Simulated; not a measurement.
# How the valence spectrum of RbClO₃ changes with photon energy

RbClO₃, trigonal, space group R3m (No. 160); a = 6.092 Å and c = 8.173 Å. Calculated with the r²SCAN functional (a plane-wave cutoff of 500 eV and 6 × 6 × 6 k-points); the density of states was taken on 10 × 10 × 10 k-points. Each shell's density of states is weighted with its atomic cross section and its angular factor (linearly polarised light, analyser at 0°) and broadened (Gaussian of 0.2 eV, Lorentzian of 0.1 eV growing by 0.08 eV per eV of depth).

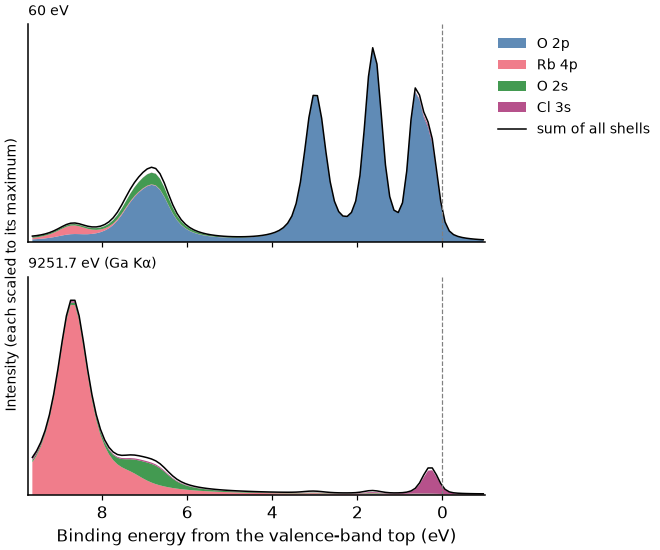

At 60 eV the plotted intensity is almost purely O 2p (91 %). At 9251.7 eV the plotted intensity is mainly Rb 4p (80 %) with O 2s (10 %). The share of Rb 4p grows the most on going to the higher photon energy. Between 60 and 9251.7 eV the cross section per electron falls by a factor of 1.7 × 10⁷ for O 2p and of 8400 for Rb 4p. Another strong line lies outside the plot: Rb 4s at 24.8 eV (with 9251.7 eV photons). Deeper filled states (mostly O 2s, near 11.3 eV) aren't shown.

Kohn–Sham levels stand in for ionisation energies here, which is an approximation.

Run time: 44 s on 2 threads of Arm Neoverse V2, shared host (SCF, bands and DOS, r2SCAN, RbClO3, 5 atoms, k-mesh 6×6×6, cutoff 500 eV, dense mesh 10×10×10).
